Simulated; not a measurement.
# Electron–phonon coupling along the phonon dispersion of Cu

Copper (Cu, space group Fm3̄m, No. 225); a = 3.630 Å. Computed with PBE: phonons by linear response on 6 × 6 × 6 wavevectors and couplings interpolated to a 24 × 24 × 24 mesh, at the computed lattice constants. The area of each dot shows the half width of that phonon.

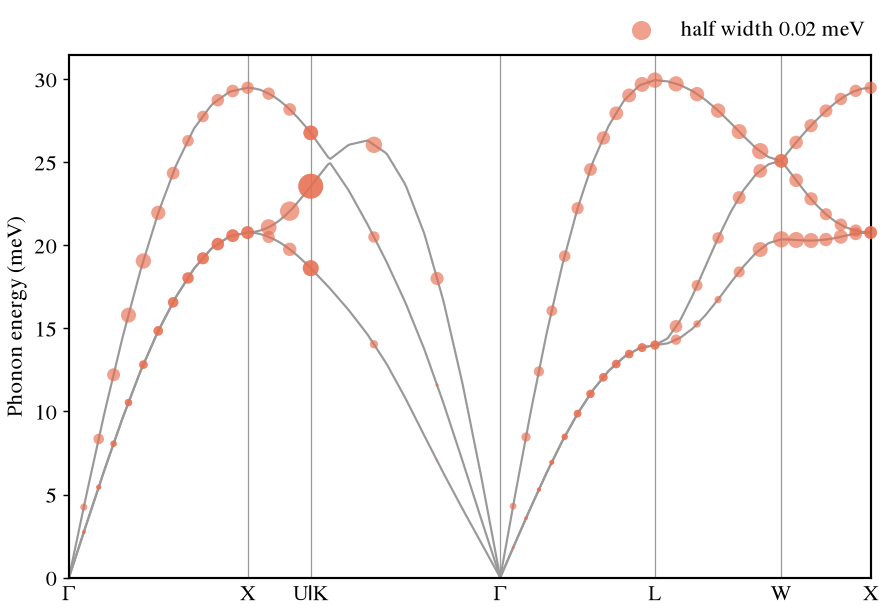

Phonons decay into electron–hole pairs, which gives them a width. The largest half width on these lines is 0.034 meV, for a phonon of 23.6 meV at K. Dots stand at the 42 wavevectors for which widths are at hand; bare stretches of the lines say nothing on damping. Summed over the whole zone the coupling constant is λ = 0.13. Halving the mesh of the coupling within this run changes λ by 2 %, so it is settled no better than that.

The run (DFPT phonons and electron-phonon coupling, PBE, Cu, 1 atom, k-mesh 18×18×18, cutoff 420 eV, q-mesh 6×6×6, dense mesh 24×24×24) took 11 min on 4 threads of Arm Neoverse V2, shared host.
